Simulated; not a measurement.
# H_i (6-fold void) (0) in a 96-atom cell of MgH2 (Pbcn), part 2 of 2

One charge state (0) of a self-interstitial in MgH2 (Pbcn), run in a cell of 96 host atoms with 1 H put in.

Plane-wave PAW DFT, PBEsol; relaxation and single points of a defect supercell.

So far: Starting point; Relaxing the atoms, PBEsol.

## 3. Single point

Level of this step: plane-wave PAW DFT, PBEsol; single point of a neutral defect supercell on the structure relaxed with PBEsol.

The relaxed structure is kept and the sampling changed to a 2×2×2 shifted mesh. This run also reports how far each state near the gap is spread, and the spin density at the nuclei.

The sampling is now a 2×2×2 shifted mesh.

Contents of q0_M1.point/input.yaml:

```yaml
crystal:
  checkpoint: "../q0_M1.relax.run"
  host: checkpoint
basis:
  ecutwfc: 420
  xc_grid: 2
hamiltonian:
  xc: pbesol
kpoints:
  mp_grid: { grid: [2, 2, 2], shift: [0.5, 0.5, 0.5] }
magnetization:
  spin_polarized: true
  initial_magnetization: 1
  spin_locking: { lock_magnetization: hard }
scf:
  occupations: { method: fermi_dirac, width: 0.01 }
  max_iter: 60
output:
  forces: true
  eigenvalues: true
  charged_corrections:
    epsilon: [4.23, 4.33, 4.34]
    static_epsilon: [11.82, 11.4, 11.83]
    defect_position: [0.255245, 0.312517, 0.117959]
  eigenstates: { localisation: true }
  populations: true
  efg: {}
checkpoint:
  read: "../q0_M1.relax.run"
  write: "../q0_M1.point.run"
  compress: false
  write_wavefunctions: false
  write_every: 100000
```

The run is started by

```bash
$ dft run input.yaml --threads 4 --pin off --max-ram 7536MiB --backend cpu --events-out ev --progress --plain --runs-dir out
```

Numbers of over 12 decimals in the logs are rounded to 6 here.

The program printed:

```text
[...]
crystal.checkpoint: the structure is that of <dir>, a `relax` run, at its step 5: its result, under pbesol at a charge of 0 e; 97 atoms read, 0 with a starting moment; crystal.structure_sha256 for this input is
[...]
Crystal: 97 atoms, lattice volume = 945.341 Å³
Basis set: ecut = 420 eV, 18469 PW (Γ), exchange–correlation on 120×150×144 points (8 copies of the dense FFT grid, shifted against one another)
Bands: 290, of which v1, the nominal top of the filled ones, is band 193 counted from 1 (192 counted from 0)
Symmetry: 1 space group operations
[...]
k-points: 4 of 8 (time reversal used)
[...]
Stability of the state it starts from, as read at its close in the collinear treatment: not read negative (Ritz values of 1 − χ₀K, real part plus size of imaginary part, from 0.96 to 1.1, by its mixing steps under no symmetry); [...]
Starting moments: Σ|m| = 1 μB on 97 of 97 sites; this step starts from the density that it was given
[...]
iter 1 solved again at ethr=3.53e-8 eV; its pass at ethr=3.10e-3 eV (dr2=1.36e-4 eV) is discarded
[...]
SCF iter   5: F=-62218.272463 eV  HF=-62218.272463 eV  |F-HF|=2.62e-10  |Δ(HF+E_count)|=   1.05e-8  Δρ=1.58e-7 (↑1.54e-7 ↓1.58e-7)  dr2=5.64e-10  dr2_m=4.10e-11  M=1.000 μB ∫|m|=1.058 μB  ethr=4.40e-12  ⟨swp⟩=2.0  Hψ=3892  notcnv=0
SCF 1 converged in 5 iterations: F = -62218.272463 eV  dr2 = 5.64e-10
[...]
SCF converged after 5 iterations
Magnetization: 1.0000 μB (193.0000 up, 192.0000 down)
Absolute magnetization: 1.0584 μB (∫|ρ↑−ρ↓|, with the PAW one-centre terms)
[...]
Per-site moments (μB) at R_I (Å): [(0.000606309, 0.784212), (0.000241545, 0.787404), (0.000158149, 0.789948), [... 94 left out ...]
Free energy (F): -62218.272463 eV
[...]
Internal energy: -62218.272463 eV  (E = F + TS)
E sigma→0 (E₀):  -62218.272463 eV
Fermi energy:    3.972905 (↑ 4.801754, ↓ 3.295413) eV
[...]
--- Forces (eV/Å), atoms counted from 1 ---
  atom   1  Mg     0.00068400     0.00036215     0.00375486
  atom   2  Mg    -0.01067697     0.00729679     0.00000523
  atom   3  Mg     0.00348636    -0.01402829     0.00284752
  [... 1 atom left out ...]
  atom   5  H     -0.00294039    -0.00557394    -0.00488711
  atom   6  H      0.00468794    -0.00262216    -0.00186791
  [... 1 atom left out ...]
  atom   8  H      0.00167927    -0.00325382    -0.00174586
  [... 1 atom left out ...]
  atom  10  H      0.01386135     0.00825375     0.00491166
  atom  11  H     -0.00595842     0.00249223    -0.00183610
  [... 7 atoms left out ...]
  atom  19  H     -0.00867798     0.00123243     0.00101312
  [... 30 atoms left out ...]
  atom  50  Mg     0.00937164     0.00459219     0.00659079
  [... 46 atoms left out ...]
  atom  97  H     -0.00533431    -0.00459605    -0.00091557
  max |Σ_I F_I| component: 4.32e-6 eV/Å
--- PAW observables at the nuclei: V_zz in 10²¹ V/m², potentials from the cell's mean, atoms counted from 1 ---
  [... 2 lines on atoms farther from the defect left out ...]
  atom   2  Mg V_zz =    -0.270086   η = 0.6483   by run symmetry: allowed
            electrostatic potential = -1097.188042 V   contact ρ = 7762.713449 e/Å³   contact ρ_s (e/Å³): all electrons -0.020244, valence -0.020136
  atom   3  Mg V_zz =    -0.275587   η = 0.8422   by run symmetry: allowed
[...]
atom   5  H  V_zz =    -0.507903   η = 0.6645   by run symmetry: allowed
[...]
atom   6  H  V_zz =    -0.537215   η = 0.7060   by run symmetry: allowed
[...]
atom   8  H  V_zz =    -0.502594   η = 0.6636   by run symmetry: allowed
[...]
atom  10  H  V_zz =    -0.522702   η = 0.6769   by run symmetry: allowed
[...]
atom  11  H  V_zz =    -0.525859   η = 0.6828   by run symmetry: allowed
[...]
atom  19  H  V_zz =    -0.548854   η = 0.6990   by run symmetry: allowed
[...]
atom  50  Mg V_zz =    -0.303983   η = 0.3670   by run symmetry: allowed
[...]
atom  97  H  V_zz =    -0.183428   η = 0.3093   by run symmetry: allowed
[...]
--- Band table (eV; the first three rows and the last of 8) ---
[...]
[... further k-points left out ...]
--- Löwdin populations: 97 sites ---
  site symbol       q [e]    m [muB]
     0     Mg      8.5719     0.0011
     1     Mg      8.5632    -0.0016
     2     Mg      8.5553    -0.0033
  [... 1 atom left out ...]
     4      H      1.6521     0.0180
     5      H      1.6536     0.0203
  [... 1 atom left out ...]
     7      H      1.6456     0.0262
  [... 1 atom left out ...]
     9      H      1.5985     0.0871
    10      H      1.6229     0.0574
  [... 7 atoms left out ...]
    18      H      1.6377     0.0426
  [... 30 atoms left out ...]
    49     Mg      8.5628    -0.0020
  [... 46 atoms left out ...]
    96      H      1.2736     0.5784
  spilling = 0.007407 (of n_electrons = 385.000000)
```

Elapsed: 3 min, on 4 threads of Arm Neoverse V1, shared host; peak memory 5.2 GiB; 12 min of CPU time.

Reading the cycles: dr2 is the Hartree energy of the density residual (eV), the measure of convergence; HF is the Harris–Foulkes estimate of the energy, which meets the free energy F at convergence.

Under PBEsol at a 2×2×2 shifted mesh the largest force component on this structure is 0.01 eV/Å.

States next to the filling edge at the first k-point, on the run's own zero (eigenstates.tsv). The participation number counts the atoms that a state is spread over, of 97; bands count from 0.

```
spin  band  energy (eV)  occupation  participation  largest share on  share
down   186        1.872        1.00           66.0               H83   0.02
down   187        1.924        1.00           58.3                H9   0.03
down   188        1.959        1.00           69.5               H69   0.03
down   189        2.006        1.00           63.5               H91   0.03
down   190        2.066        1.00           75.1               H46   0.02
down   191        2.099        1.00           73.1               H77   0.02
down   192        4.520        0.00            6.0               H97   0.38
down   193        6.163        0.00           94.2               H89   0.01
down   194        6.328        0.00           94.9               H72   0.01
down   195        6.530        0.00           92.0               H42   0.01
down   196        6.665        0.00           86.3               H91   0.02
  up   187        1.912        1.00           58.0                H9   0.04
  up   188        1.937        1.00           65.3               H69   0.04
  up   189        1.988        1.00           63.3               H91   0.03
  up   190        2.050        1.00           65.6               H79   0.03
  up   191        2.087        1.00           66.1               H77   0.03
  up   192        3.460        1.00            7.4               H97   0.32
  up   193        6.145        0.00           94.5               H89   0.01
  up   194        6.311        0.00           95.1               H10   0.01
  up   195        6.518        0.00           92.6               H82   0.01
  up   196        6.653        0.00           87.1               H91   0.02
  up   197        6.701        0.00           90.2               H36   0.02
```

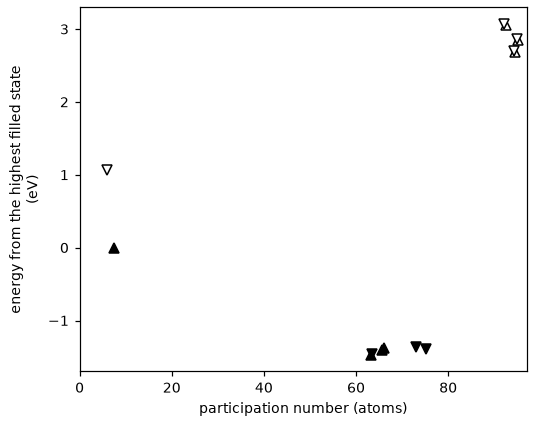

States next to the filling edge at the first k-point: energy against spread. Filled marks are occupied, open marks empty; triangles up and down are the spins.

Under PBEsol at the first k-point of a 2×2×2 shifted mesh, the highest filled state is spin up, spread over 7 of 97 atoms, and the lowest empty one, 1.06 eV above it, is spin down, spread over 6 of 97 atoms.

Valence electrons by atom (Löwdin), nearest atoms first, with the excess over far atoms of the same element, which can also hold differences between inequivalent host sites (the log counts sites from 0):

```
atom  distance from the centre (Å)  electrons  excess
 H97                          0.27      1.274  -0.396
 H11                          2.01      1.623  -0.047
 H10                          2.02      1.598  -0.071
 H19                          2.03      1.638  -0.032
  H5                          2.04      1.652  -0.018
  H8                          2.05      1.646  -0.024
  H6                          2.16      1.654  -0.016
Mg50                          2.18      8.563  -0.009
```

The largest moments in the atoms' spheres: H97 0.36, H10 0.06, H11 0.05, H19 0.03, H8 0.02, H6 0.02 μB.

Contact couplings A = (2/3) μ0 ge μB gN μN ρs / (2S h), for each element's most abundant magnetic isotope:

```
atom  isotope  distance from the centre (Å)  contact spin density (e/Å³)  A (MHz)
 H97       1H                          0.27                         1.38    916.9
 H10       1H                          2.02                        0.213    141.0
 H11       1H                          2.01                        0.152    100.4
 H19       1H                          2.03                        0.112     74.3
  H8       1H                          2.05                       0.0751     49.7
  H6       1H                          2.16                       0.0576     38.2
  H5       1H                          2.04                       0.0537     35.6
 H67       1H                          3.65                       0.0201     13.3
 H58       1H                          3.53                       0.0158     10.5
 H59       1H                          3.64                       0.0153     10.2
```

From the caveats of place-levels on the PBEsol run of this state at a 2×2×2 shifted mesh, each cut to its opening words:

- charge 0 (1 μB): flagged: stability check not made

## 4. What came out

```yaml
charge: 0
total_moment: 1.00 μB, locked in the input
energy_gained_in_the_first_finished_relaxation_of_this_state_as_set_up: 0.64 eV, from the start as set up
largest_displacement_from_the_places_given_at_the_start: 0.27 Å
neighbours_of_h97: H 1.79, H 1.93, H 2.02, H 2.19, Mg 2.19, H 2.20 Å
highest_filled_state_at_the_first_k_point: spin up, spread over 7 of 97 atoms
lowest_empty_state_at_the_first_k_point: 1.06 eV above it, spin down, spread over 6 of 97 atoms
largest_moment_in_an_atom_s_sphere: 0.36 μB on H97
largest_contact_hyperfine_coupling: 917 MHz (1H, H97)
```

**Reading.** At charge 0 the cell relaxes by 0.64 eV from its start (a figure that depends in part on that start) in its first finished relaxation; after the last one (PBEsol) atoms stand up to 0.27 Å from the places given at the start; at the first k-point the highest filled state is spread over 7 of 97 atoms and the lowest empty one lies 1.06 eV above it. place-levels (PBEsol) holds charge 0 at 1 μB, and puts (+1/0) at 3.14 eV (no change of the lowest state) and (0/−1) at 1.38 eV (no change of the lowest state) above the valence top, with a gap of 3.40 eV. The energy fell by 0.641 eV from the randomly displaced start; against the sites as typed, H97 ends farthest off, by 0.27 Å, once the mean shift is taken out. Keep in mind: the images are only 9.0 Å apart; PBEsol makes the gap too small and tends to spread out bound carriers.

[Logs are printed without paths, hosts, clocks, repeated set-up lines and the standing remarks that a program may print on its own settings, such as how far it seeks lower states.]

[Hosts, paths, dates, database ids (printed as entryN), source tags and the programs' standing remarks are cut or masked in the printed files.]

[A defect's name tells the site on which it was built; relaxed atoms can leave that site.]

[For some hosts the program warned that the k-mesh of the response run may be too coarse for force constants and the static dielectric constant; such warnings are not shown here.]
